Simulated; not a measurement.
# Charge states of V_N(2) in Al₃GaN₄

An N vacancy (V_N(2)) in Al₃GaN₄ (Pm), in a supercell of 96 atoms. The energies are PBEsol results of an electronic-structure code. The number in brackets tells inequivalent sites apart, in the order of the run's input. Formation energies are given with chemical potentials of the pure elements. For N this is the N-rich limit, where the defect costs the most; other conditions shift all charge states alike. Each straight piece belongs to one charge state, whose charge is the slope; dots mark the transition levels.

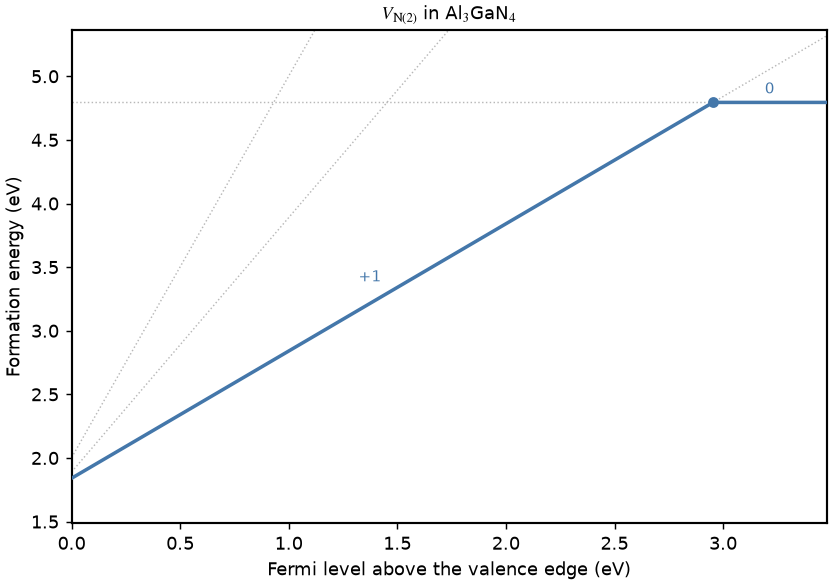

As the Fermi level rises through the gap, the lowest state goes +1 → 0. The transition level is ε(+1/0) = 2.95 eV, counted from the valence edge. ε(+2/+1) lies less than 0.2 eV outside the gap, too little to rule it out inside.

Charge states from +3 to 0 were run. The corrections for finite cell size reach 1.56 eV. The gap of 3.48 eV is that of PBEsol, which is as a rule too small; with a hybrid functional levels can move by an eV or more too. Whether Al₃GaN₄ takes this structure at room conditions isn't tested here.

Unless a measurement is named, the values are calculated.

Wall times in the study that this comes from, which may hold more runs than are used here, all on 4 threads of Arm Neoverse V1, shared host:

| run | level | formula | atoms | charge | k-mesh | cutoff | runs | wall time |
| --- | --- | --- | --- | --- | --- | --- | --- | --- |
| relaxation of atoms | PBEsol, spin-polarised | Al36Ga12N47 | 95 | 0 | 1×1×1 | 420 eV | 1 | 5 min |
| relaxation of atoms | PBEsol | Al36Ga12N47 | 95 | +1 | 1×1×1 | 420 eV | 1 | 93 s |
| relaxation of atoms | PBEsol, spin-polarised | Al36Ga12N47 | 95 | +2 | 1×1×1 | 420 eV | 1 | 4.5 min |
| relaxation of atoms | PBEsol | Al36Ga12N47 | 95 | +3 | 1×1×1 | 420 eV | 1 | 2.4 min |
| relaxation of atoms | PBEsol | Al3GaN4 | 48 | 0 | 2×1×1 | 420 eV | 1 | 16 s |
| SCF and bands | PBEsol | Al3GaN4 | 8 | 0 | 6×9×5 | 420 eV | 2 | 18 s each |
| SCF and fields at the nuclei, from a saved state | PBEsol, spin-polarised | Al36Ga12N47 | 95 | 0 | 2×2×2 | 420 eV | 1 | 6.3 min |
| SCF, from a saved state | PBEsol | Al36Ga12N47 | 95 | +1 | 2×2×2 | 420 eV | 1 | 2.4 min |
| SCF, from a saved state | PBEsol, spin-polarised | Al36Ga12N47 | 95 | 0 | 2×2×2 | 420 eV | 3 | 6.4 to 6.6 min each |
| SCF and fields at the nuclei, from a saved state | PBEsol, spin-polarised | Al36Ga12N47 | 95 | +2 | 2×2×2 | 420 eV | 1 | 6.5 min |
| SCF, from a saved state | PBEsol | Al36Ga12N47 | 95 | +3 | 2×2×2 | 420 eV | 1 | 2.4 min |
| SCF | PBEsol | Al3GaN4 | 48 | 0 | 4×2×2 | 420 eV | 1 | 24 s |
| place-levels (post-processing) | PBEsol | Al36Ga12N47 | 95 | 0 | – | – | 1 | 0.58 s |

Each time is that of one step. Some steps read the files of earlier runs, which need not all be listed here.
